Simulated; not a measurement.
# V_O (+2) in a 90-atom cell of Al2O3 (R-3c)

Wanted: the geometry of V_O at charge +2 in Al2O3 (R-3c), and the states that it brings. We take a cell of 90 host atoms with 1 O taken out.

Method: plane-wave PAW DFT, PBEsol; relaxation and single points of a defect supercell at fixed charge in a uniform background.

**1. Set-up**

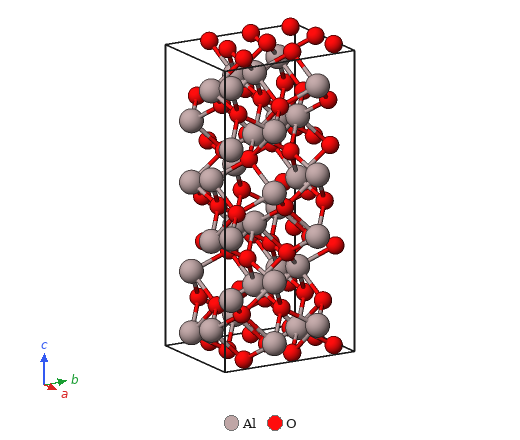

The cell as given, slightly off an axis (aluminium light grey, oxygen red). Bonds to atoms that aren't drawn are left out. Some periodic images of atoms are drawn too.

The cell holds 89 atoms: 36 Al and 53 O. Cell: a = 8.268 Å, b = 8.268 Å, c = 13.013 Å, α = 90.0°, β = 90.0°, γ = 120.0°. It derives from Al2O3 (space group R-3c). Nearest the centre at fractional (0.537, 0.435, 0.417): Al27 at 1.86 Å, Al35 at 1.86 Å, Al14 at 1.97 Å, Al5 at 1.97 Å, O63 at 2.53 Å, O38 at 2.53 Å, O50 at 2.62 Å, O49 at 2.62 Å. The cell carries charge +2.

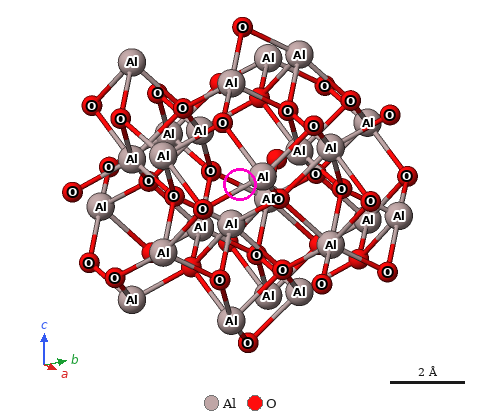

The atoms within 5 Å of the centre. A ring marks the centre wherever it is empty.

Screening for the image-charge correction: ε∞ = (3.29, 3.29, 3.26), ε0 = (9.66, 9.66, 11.75), from a response run on this crystal (DFPT, PBEsol) at that run's own cell.

The cell's shortest repeat is 8.3 Å.

**2. Relaxation, PBEsol**

Each atom starts 0.05 Å or so off its site in a random direction: a symmetric start keeps its symmetry, and would miss off-centre moves and Jahn–Teller distortions. Forces are taken at one point at (¼, ¼, ¼). The cell holds 2 electrons fewer than the neutral one, with a uniform background that keeps it neutral on the whole.

Input file qp2.relax/input.yaml:

```yaml
crystal:
  lattice:
    - [7.15995799, 4.13380367, 0.0]
    - [-7.15995799, 4.13380367, 0.0]
    - [0.0, 0.0, 13.01286761]
  atoms:
    - { symbol: Al, position: [0.0, 0.0, 0.6479532] }
    - { symbol: Al, position: [0.0, 0.33333333, 0.98128653] }
    - { symbol: Al, position: [0.0, 0.66666667, 0.31461986] }
    - { symbol: Al, position: [0.33333333, 0.0, 0.98128653] }
    - { symbol: Al, position: [0.33333333, 0.33333333, 0.31461986] }
    - { symbol: Al, position: [0.33333333, 0.66666667, 0.6479532] }
    - { symbol: Al, position: [0.66666667, 0.0, 0.31461986] }
    - { symbol: Al, position: [0.66666667, 0.33333333, 0.6479532] }
    - { symbol: Al, position: [0.66666667, 0.66666667, 0.98128653] }
    - { symbol: Al, position: [0.0, 0.0, 0.8520468] }
    - { symbol: Al, position: [0.0, 0.33333333, 0.18538014] }
    - { symbol: Al, position: [0.0, 0.66666667, 0.51871347] }
    - { symbol: Al, position: [0.33333333, 0.0, 0.18538014] }
    - { symbol: Al, position: [0.33333333, 0.33333333, 0.51871347] }
    - { symbol: Al, position: [0.33333333, 0.66666667, 0.8520468] }
    - { symbol: Al, position: [0.66666667, 0.0, 0.51871347] }
    - { symbol: Al, position: [0.66666667, 0.33333333, 0.8520468] }
    - { symbol: Al, position: [0.66666667, 0.66666667, 0.18538014] }
    - { symbol: Al, position: [0.0, 0.0, 0.1479532] }
    - { symbol: Al, position: [0.0, 0.33333333, 0.48128653] }
    - { symbol: Al, position: [0.0, 0.66666667, 0.81461986] }
    - { symbol: Al, position: [0.33333333, 0.0, 0.48128653] }
    - { symbol: Al, position: [0.33333333, 0.33333333, 0.81461986] }
    - { symbol: Al, position: [0.33333333, 0.66666667, 0.1479532] }
    - { symbol: Al, position: [0.66666667, 0.0, 0.81461986] }
    - { symbol: Al, position: [0.66666667, 0.33333333, 0.1479532] }
    - { symbol: Al, position: [0.66666667, 0.66666667, 0.48128653] }
    - { symbol: Al, position: [0.0, 0.0, 0.3520468] }
    - { symbol: Al, position: [0.0, 0.33333333, 0.68538014] }
    - { symbol: Al, position: [0.0, 0.66666667, 0.01871347] }
    - { symbol: Al, position: [0.33333333, 0.0, 0.68538014] }
    - { symbol: Al, position: [0.33333333, 0.33333333, 0.01871347] }
    - { symbol: Al, position: [0.33333333, 0.66666667, 0.3520468] }
    - { symbol: Al, position: [0.66666667, 0.0, 0.01871347] }
    - { symbol: Al, position: [0.66666667, 0.33333333, 0.3520468] }
    - { symbol: Al, position: [0.66666667, 0.66666667, 0.68538014] }
    - { symbol: O, position: [0.23138944, 0.1019439, 0.08333333] }
    - { symbol: O, position: [0.23138944, 0.43527723, 0.41666667] }
    - { symbol: O, position: [0.23138944, 0.76861056, 0.75] }
    - { symbol: O, position: [0.56472277, 0.1019439, 0.41666667] }
    - { symbol: O, position: [0.56472277, 0.43527723, 0.75] }
    - { symbol: O, position: [0.56472277, 0.76861056, 0.08333333] }
    - { symbol: O, position: [0.8980561, 0.1019439, 0.75] }
    - { symbol: O, position: [0.8980561, 0.43527723, 0.08333333] }
    - { symbol: O, position: [0.8980561, 0.76861056, 0.41666667] }
    - { symbol: O, position: [0.12944554, 0.23138944, 0.91666667] }
    - { symbol: O, position: [0.12944554, 0.56472277, 0.25] }
    - { symbol: O, position: [0.12944554, 0.8980561, 0.58333333] }
    - { symbol: O, position: [0.46277887, 0.23138944, 0.25] }
    - { symbol: O, position: [0.46277887, 0.56472277, 0.58333333] }
    - { symbol: O, position: [0.46277887, 0.8980561, 0.91666667] }
    - { symbol: O, position: [0.7961122, 0.23138944, 0.58333333] }
    - { symbol: O, position: [0.7961122, 0.56472277, 0.91666667] }
    - { symbol: O, position: [0.7961122, 0.8980561, 0.25] }
    - { symbol: O, position: [0.2038878, 0.1019439, 0.75] }
    - { symbol: O, position: [0.2038878, 0.43527723, 0.08333333] }
    - { symbol: O, position: [0.2038878, 0.76861056, 0.41666667] }
    - { symbol: O, position: [0.53722113, 0.1019439, 0.08333333] }
    - { symbol: O, position: [0.53722113, 0.76861056, 0.75] }
    - { symbol: O, position: [0.87055446, 0.1019439, 0.41666667] }
    - { symbol: O, position: [0.87055446, 0.43527723, 0.75] }
    - { symbol: O, position: [0.87055446, 0.76861056, 0.08333333] }
    - { symbol: O, position: [0.23138944, 0.12944554, 0.41666667] }
    - { symbol: O, position: [0.23138944, 0.46277887, 0.75] }
    - { symbol: O, position: [0.23138944, 0.7961122, 0.08333333] }
    - { symbol: O, position: [0.56472277, 0.12944554, 0.75] }
    - { symbol: O, position: [0.56472277, 0.46277887, 0.08333333] }
    - { symbol: O, position: [0.56472277, 0.7961122, 0.41666667] }
    - { symbol: O, position: [0.8980561, 0.12944554, 0.08333333] }
    - { symbol: O, position: [0.8980561, 0.46277887, 0.41666667] }
    - { symbol: O, position: [0.8980561, 0.7961122, 0.75] }
    - { symbol: O, position: [0.1019439, 0.2038878, 0.25] }
    - { symbol: O, position: [0.1019439, 0.53722113, 0.58333333] }
    - { symbol: O, position: [0.1019439, 0.87055446, 0.91666667] }
    - { symbol: O, position: [0.43527723, 0.2038878, 0.58333333] }
    - { symbol: O, position: [0.43527723, 0.53722113, 0.91666667] }
    - { symbol: O, position: [0.43527723, 0.87055446, 0.25] }
    - { symbol: O, position: [0.76861056, 0.2038878, 0.91666667] }
    - { symbol: O, position: [0.76861056, 0.53722113, 0.25] }
    - { symbol: O, position: [0.76861056, 0.87055446, 0.58333333] }
    - { symbol: O, position: [0.1019439, 0.23138944, 0.58333333] }
    - { symbol: O, position: [0.1019439, 0.56472277, 0.91666667] }
    - { symbol: O, position: [0.1019439, 0.8980561, 0.25] }
    - { symbol: O, position: [0.43527723, 0.23138944, 0.91666667] }
    - { symbol: O, position: [0.43527723, 0.56472277, 0.25] }
    - { symbol: O, position: [0.43527723, 0.8980561, 0.58333333] }
    - { symbol: O, position: [0.76861056, 0.23138944, 0.25] }
    - { symbol: O, position: [0.76861056, 0.56472277, 0.58333333] }
    - { symbol: O, position: [0.76861056, 0.8980561, 0.91666667] }
  host:
    repeats: [1, 1, 1]
    atoms:
      - { symbol: Al, position: [0.0, 0.0, 0.6479532] }
      - { symbol: Al, position: [0.0, 0.33333333, 0.98128653] }
      # ... 88 more atoms of the perfect host
total_charge: 2
basis:
  ecutwfc: 420
  xc_grid: 2
hamiltonian:
  xc: pbesol
  pseudopotentials: { kind: paw, paw: { folder: soft_1 }, xc_functional: pbe }
kpoints:
  mp_grid: { grid: [1, 1, 1], shift: [0.25, 0.25, 0.25] }
scf:
  occupations: { method: fixed }
  max_iter: 80
output:
  forces: true
  charged_corrections:
    epsilon: [3.29, 3.29, 3.26]
    static_epsilon: [9.66, 9.66, 11.75]
    defect_position: [0.537221, 0.435277, 0.416667]
relax:
  f_tol: 0.02
  max_steps: 80
  random_displacement: { amplitude: 0.05, seed: 6623 }
checkpoint:
  write: "../qp2.relax.run"
  compress: false
  write_wavefunctions: true
  write_every: 100000
```

The run is started by

```
$ dft run input.yaml --threads 4 --pin off --max-ram 7536MiB --backend cpu --events-out ev --progress --plain --runs-dir out
```

Numbers of over 12 decimals in the logs are rounded to 6 here.

What it wrote:

```text
[... repeated set-up lines and file paths are left out, and long positions are rounded to six places ...]
Engine: dft, aarch64-unknown-linux-gnu
Pseudopotentials: kind: paw
Pseudopotential: Al, paw, valence charge 3, recommended cutoff 420 eV (normal), soft_1/Al.paw
Pseudopotential: O, paw, valence charge 6, recommended cutoff 420 eV (normal), soft_1/O.paw
Functional definition: PBEsol
  exchange = pbesol_x
  correlation = pbesol_c
Crystal: 89 atoms, lattice volume = 770.306 Å³
Basis set: ecut = 420 eV, 15025 PW (Γ), exchange–correlation on 120×120×180 points (8 copies of the dense FFT grid, shifted against one another)
Bands: 301, of which v1, the nominal top of the filled ones, is band 212 counted from 1 (211 counted from 0)
Symmetry: 1 space group operations
k-points: 1
Non-local potential: Al, projectors of the file, l = 0: 2, l = 1: 2, l = 2: 1
Non-local potential: O, projectors of the file, l = 0: 2, l = 1: 2, l = 2: 1
PAW form: soft (Blöchl's): semilocal exchange-correlation on the pseudo side does not see the compensation charge
PAW frozen core: Al, regenerated for the run's functional, and the local potential with it (the file was generated under x = pbe(κ = 0.804, μ = 0.219515), c = pbe(β = 0.066725))
PAW frozen core: O, regenerated for the run's functional, and the local potential with it (the file was generated under x = pbe(κ = 0.804, μ = 0.219515), c = pbe(β = 0.066725))
PAW one-centre angular grid: Al, 110 points (default); XC on 64 Gauss nodes
PAW one-centre angular grid: O, 110 points (default); XC on 64 Gauss nodes
Initial density: superposition of atomic densities (chi_scale 0.1, normalization cell, long waves kept (reshape's long-wave potential 0.28 eV rms))
Initial wavefunctions: pseudopotential atomic-orbital guess
Functional: x = pbesol(κ = 0.804, μ = 0.123457), c = pbesol(β = 0.046)
SCF iter   1: F=—  HF=-48797.642700 eV  |F-HF|=—  |Δ(HF+E_count)|=         —  Δρ=1.27e-1  dr2=1.24e2  ethr=3.10e-3  ⟨swp⟩=5.0  Hψ=901  notcnv=0  defer=87
preconditioner: auto → Resta (q_TF=auto, 2.470 Å⁻¹)  ε∞=3.3  [insulator: Δε(μ)=3.536 eV  Ē_g=18.255 eV  n_scr=196 (ndim 8)  ℏωp=27.5 eV  f_vac=0.000  ε∞_Penn≈3.3]
SCF iter   2: F=—  HF=-48763.828205 eV  |F-HF|=—  |Δ(HF+E_count)|=    3.38e1  Δρ=4.30e-2  dr2=7.51e0  ethr=3.10e-3  ⟨swp⟩=3.0  Hψ=528  notcnv=0  defer=86
SCF iter   3: F=—  HF=-48762.130547 eV  |F-HF|=—  |Δ(HF+E_count)|=    1.70e0  Δρ=2.16e-2  dr2=1.93e0  ethr=1.77e-3  ⟨swp⟩=2.0  Hψ=311  notcnv=0  defer=87
SCF iter   4: F=—  HF=-48761.790876 eV  |F-HF|=—  |Δ(HF+E_count)|=   3.40e-1  Δρ=4.96e-3  dr2=2.39e-1  ethr=4.56e-4  ⟨swp⟩=3.0  Hψ=425  notcnv=0  defer=87
SCF iter   5: F=—  HF=-48761.797078 eV  |F-HF|=—  |Δ(HF+E_count)|=   6.20e-3  Δρ=2.06e-2  dr2=8.69e0  ethr=5.63e-5  ⟨swp⟩=3.0  Hψ=472  notcnv=0  defer=87  recentre
SCF iter   6: F=—  HF=-48761.760744 eV  |F-HF|=—  |Δ(HF+E_count)|=   3.63e-2  Δρ=2.07e-3  dr2=4.14e-2  ethr=5.63e-5  ⟨swp⟩=2.0  Hψ=378  notcnv=0  defer=87
SCF iter   7: F=—  HF=-48761.770414 eV  |F-HF|=—  |Δ(HF+E_count)|=   9.67e-3  Δρ=1.76e-3  dr2=7.82e-2  ethr=9.75e-6  ⟨swp⟩=3.0  Hψ=379  notcnv=0  defer=87
SCF iter   8: F=—  HF=-48761.765500 eV  |F-HF|=—  |Δ(HF+E_count)|=   4.91e-3  Δρ=1.55e-3  dr2=4.10e-2  ethr=9.75e-6  ⟨swp⟩=2.0  Hψ=311  notcnv=0  defer=87
SCF iter   9: F=—  HF=-48761.764829 eV  |F-HF|=—  |Δ(HF+E_count)|=   6.71e-4  Δρ=1.36e-3  dr2=3.60e-2  ethr=9.68e-6  ⟨swp⟩=1.0  Hψ=216  notcnv=0  defer=85
SCF iter  10: F=—  HF=-48761.764215 eV  |F-HF|=—  |Δ(HF+E_count)|=   6.14e-4  Δρ=1.27e-3  dr2=3.29e-2  ethr=8.49e-6  ⟨swp⟩=1.0  Hψ=216  notcnv=0  defer=85
SCF iter  11: F=—  HF=-48761.762328 eV  |F-HF|=—  |Δ(HF+E_count)|=   1.89e-3  Δρ=1.02e-3  dr2=2.12e-2  ethr=7.77e-6  ⟨swp⟩=1.0  Hψ=216  notcnv=0  defer=85
SCF iter  12: F=—  HF=-48761.760480 eV  |F-HF|=—  |Δ(HF+E_count)|=   1.85e-3  Δρ=6.26e-4  dr2=8.04e-3  ethr=5.00e-6  ⟨swp⟩=2.0  Hψ=217  notcnv=0  defer=85
SCF iter  13: F=—  HF=-48761.760838 eV  |F-HF|=—  |Δ(HF+E_count)|=   3.58e-4  Δρ=3.03e-4  dr2=1.49e-3  ethr=1.90e-6  ⟨swp⟩=2.0  Hψ=376  notcnv=0  defer=85
SCF iter  14: F=—  HF=-48761.760755 eV  |F-HF|=—  |Δ(HF+E_count)|=   8.27e-5  Δρ=1.20e-4  dr2=2.17e-4  ethr=3.52e-7  ⟨swp⟩=2.0  Hψ=376  notcnv=0  defer=85
SCF iter  15: F=—  HF=-48761.760741 eV  |F-HF|=—  |Δ(HF+E_count)|=   1.35e-5  Δρ=5.97e-5  dr2=6.06e-5  ethr=5.12e-8  ⟨swp⟩=2.0  Hψ=217  notcnv=0  defer=85
SCF iter  16: F=-48761.760736 eV  HF=-48761.760736 eV  |F-HF|=8.72e-7  |Δ(HF+E_count)|=   5.00e-6  Δρ=7.04e-6  dr2=1.01e-6  ethr=2.36e-9  ⟨swp⟩=3.0  Hψ=703  notcnv=0
SCF 1 converged in 16 iterations: F = -48761.760736 eV  dr2 = 1.01e-6
  greatest PAW one-centre occupation: 0.860 electrons in one spin orbital (limit 2), on the O atom at site 87 (counted from 0), in its partial waves of l = 0
relax step   1: F+E_penalty+E_count = -48761.76073552 eV  Δ(F+E_penalty+E_count) = +0.000e0 eV  max|allowed force component| = 3.193e0 eV/Å  Δτ_max = 0.0000 Å  (16 SCF iters, dr2 threshold 1.00e-5 eV, accepted)
[... the SCF cycles and remarks between the steps are left out from here to the last step ...]
relax step   2: F+E_penalty+E_count = -48764.94700136 eV  Δ(F+E_penalty+E_count) = -3.186e0 eV  max|allowed force component| = 1.816e0 eV/Å  Δτ_max = 0.1480 Å  (6 SCF iters, dr2 threshold 1.00e-4 eV, accepted)
relax step   3: F+E_penalty+E_count = -48766.20885220 eV  Δ(F+E_penalty+E_count) = -1.262e0 eV  max|allowed force component| = 1.043e0 eV/Å  Δτ_max = 0.2000 Å  (6 SCF iters, dr2 threshold 1.00e-4 eV, accepted)
relax step   4: F+E_penalty+E_count = -48766.57993011 eV  Δ(F+E_penalty+E_count) = -3.711e-1 eV  max|allowed force component| = 1.551e-1 eV/Å  Δτ_max = 0.0615 Å  (5 SCF iters, dr2 threshold 1.00e-4 eV, accepted)
relax step   5: F+E_penalty+E_count = -48766.58675836 eV  Δ(F+E_penalty+E_count) = -6.828e-3 eV  max|allowed force component| = 1.988e-2 eV/Å  Δτ_max = 0.0064 Å  (5 SCF iters, dr2 threshold 1.50e-6 eV, accepted)
iter 1 solved again at ethr=9.88e-11 eV; its pass at ethr=3.10e-3 eV (dr2=4.19e-7 eV) is discarded
SCF iter   1: F=—  HF=-48766.586113 eV  |F-HF|=—  |Δ(HF+E_count)|=         —  Δρ=8.75e-6  dr2=4.16e-7  ethr=9.88e-11  ⟨swp⟩=1.0  Hψ=681  notcnv=0  defer=84
SCF iter   2: F=—  HF=-48766.586758 eV  |F-HF|=—  |Δ(HF+E_count)|=   6.46e-4  Δρ=4.14e-6  dr2=1.05e-7  ethr=9.80e-11  ⟨swp⟩=2.0  Hψ=429  notcnv=0  defer=84
SCF iter   3: F=-48766.586758 eV  HF=-48766.586758 eV  |F-HF|=1.57e-9  |Δ(HF+E_count)|=   1.45e-8  Δρ=1.89e-6  dr2=2.48e-8  ethr=2.36e-11  ⟨swp⟩=3.0  Hψ=676  notcnv=0
SCF 6 converged in 3 iterations: F = -48766.586758 eV  dr2 = 2.48e-8
relax step   6: F+E_penalty+E_count = -48766.58675848 eV  Δ(F+E_penalty+E_count) = -1.173e-7 eV  max|allowed force component| = 1.983e-2 eV/Å  Δτ_max = 0.0000 Å  (3 SCF iters, accepted)
NSCF: frozen V_eff on 1 k-points
the band table was solved once a step of the walk had ended and its energy, with any forces and stress, was formed, with the checks that follow a solve (1560 applications of the Hamiltonian). They found nothing against the state; [...]
SCF converged after 3 iterations
Free energy (F): -48766.586758 eV
Harris-Foulkes:  -48766.586758 eV  (|F-HF|=1.57e-9)
Internal energy: -48766.586758 eV  (E = F + TS)
E sigma→0 (E₀):  -48766.586758 eV
Fermi energy:    7.343946 eV
--- Per-component energies (eV) ---
  E_band       = 446.757231
  E_kinetic    = 10020.186385
  E_local      = -17817.994227  (includes V_loc(G=0)·N_el)
  E_nonlocal   = 3122.903320
  E_hartree    = 6774.458351
  E_xc         = -5173.260815
  E_vxc        = -5972.950641  (∫ρ·V_xc dr)
  E_paw        = -24789.104026  (= ΣΔE_a)
  E_vpaw       = -2454.347202  (= ΣTr[D̂ρ^β])
  E_aug_tail   = 0.041841  (compensation charges beyond the density's cutoff)
  E_ewald      = -20906.376853
  E_core_change = 2.559266  (= ΣΔE_core)
  E_smearing   = -0.000000  (= −TS)
  E_closure    = -0.000000  (closes the sum)
  E_deformation_potential = 36.860754  (in the stress; not in F)
  Σ components = -48766.586758   (vs F -48766.586758, Δ=0.00e0)
--- Forces (eV/Å), atoms counted from 1 ---
  atom   1  Al     0.00334487     0.00380563    -0.01210560
  atom   2  Al     0.00165633    -0.00182146     0.00420183
  [... 2 atoms left out ...]
  atom   5  Al    -0.00571315    -0.00469116     0.00060759
  [... 8 atoms left out ...]
  atom  14  Al    -0.00063525    -0.00465492    -0.00565060
  [... 12 atoms left out ...]
  atom  27  Al    -0.00543575    -0.00707623    -0.01229235
  [... 7 atoms left out ...]
  atom  35  Al     0.00201587    -0.00619275     0.01026854
  [... 2 atoms left out ...]
  atom  38  O      0.00106388     0.00193135    -0.00606796
  [... 10 atoms left out ...]
  atom  49  O      0.00988464    -0.00131672    -0.01231093
  atom  50  O     -0.00819254     0.00491355     0.01390594
  [... 12 atoms left out ...]
  atom  63  O      0.00161386     0.00344155     0.00496380
  [... 11 atoms left out ...]
  atom  75  O      0.00853559     0.00477326     0.00503997
  [... 12 atoms left out ...]
  atom  88  O      0.01397436    -0.00614134     0.01780270
  [... 1 atom left out ...]
  max |Σ_I F_I| component: 4.61e-6 eV/Å
--- Charged-cell corrections in eV (Makov–Payne, q = +2.000 e, ε = [9.660, 9.660, 11.750]) ---
  F (periodic)     = -48766.586758  (uncorrected; the corrections below are reported, never added to it)
  E_corr1          = +0.813266  (monopole, q²α_M/2ε̄L, of the cell on which ε is isotropic)
  F Makov-Payne    = -48765.773492  (F + E_corr1; no measured alignment; for a localised charge, not one spread in a band: unchecked)
  no potential alignment in this run, which stands beside a crystal: run the host's input off dft write-host-input, and read the two finished runs by dft place-levels (neither reads a slab, a wire or a sheet, whose cell leaves a vacuum)
--- Band table (eV) ---
  k-point 0: bands = ["-11.4412", "-11.1642", "-11.1098", "-11.0595", [... 293 left out ...] "20.4935", "20.5473", "20.5655", "20.5916"]
--- Relaxed structure (6 steps of the walk, 6 accepted, 0 SCFs on fresh bases) ---
  F+E_penalty+E_count = -48766.58675848 eV   max|allowed force component| = 1.983e-2 eV/Å
  atoms:
    - { symbol: Al, position: [0.000128, 0.001490, 0.652852] }
    - { symbol: Al, position: [-0.001585, 0.332054, 0.979056] }
    [... 2 atoms left out ...]
    - { symbol: Al, position: [0.315600, 0.322330, 0.304819] }
    [... 8 atoms left out ...]
    - { symbol: Al, position: [0.315686, 0.327395, 0.528799] }
    [... 12 atoms left out ...]
    - { symbol: Al, position: [0.686363, 0.700676, 0.493635] }
    [... 7 atoms left out ...]
    - { symbol: Al, position: [0.686223, 0.319480, 0.339966] }
    [... 2 atoms left out ...]
    - { symbol: O, position: [0.243854, 0.435185, 0.417970] }
    [... 10 atoms left out ...]
    - { symbol: O, position: [0.466648, 0.234915, 0.254939] }
    - { symbol: O, position: [0.466618, 0.566127, 0.578981] }
    [... 12 atoms left out ...]
    - { symbol: O, position: [0.244338, 0.143536, 0.415694] }
    [... 11 atoms left out ...]
    - { symbol: O, position: [0.439840, 0.214129, 0.577972] }
    [... 12 atoms left out ...]
    - { symbol: O, position: [0.766659, 0.567986, 0.578759] }
    [... 1 atom left out ...]
```

Wall time 66 s (4 threads of Arm Neoverse V1, shared host); peak memory 1.5 GiB; 4.1 min of CPU time.

[end of part 1 of 2]

[Logs are printed without paths, hosts, clocks, repeated set-up lines and the standing remarks that a program may print on its own settings, such as how far it seeks lower states.]

[Hosts, paths, dates, database ids (printed as entryN), source tags and the programs' standing remarks are cut or masked in the printed files.]

[A defect's name tells the site on which it was built; relaxed atoms can leave that site.]

[For some hosts the program warned that the k-mesh of the response run may be too coarse for force constants and the static dielectric constant; such warnings are not shown here.]
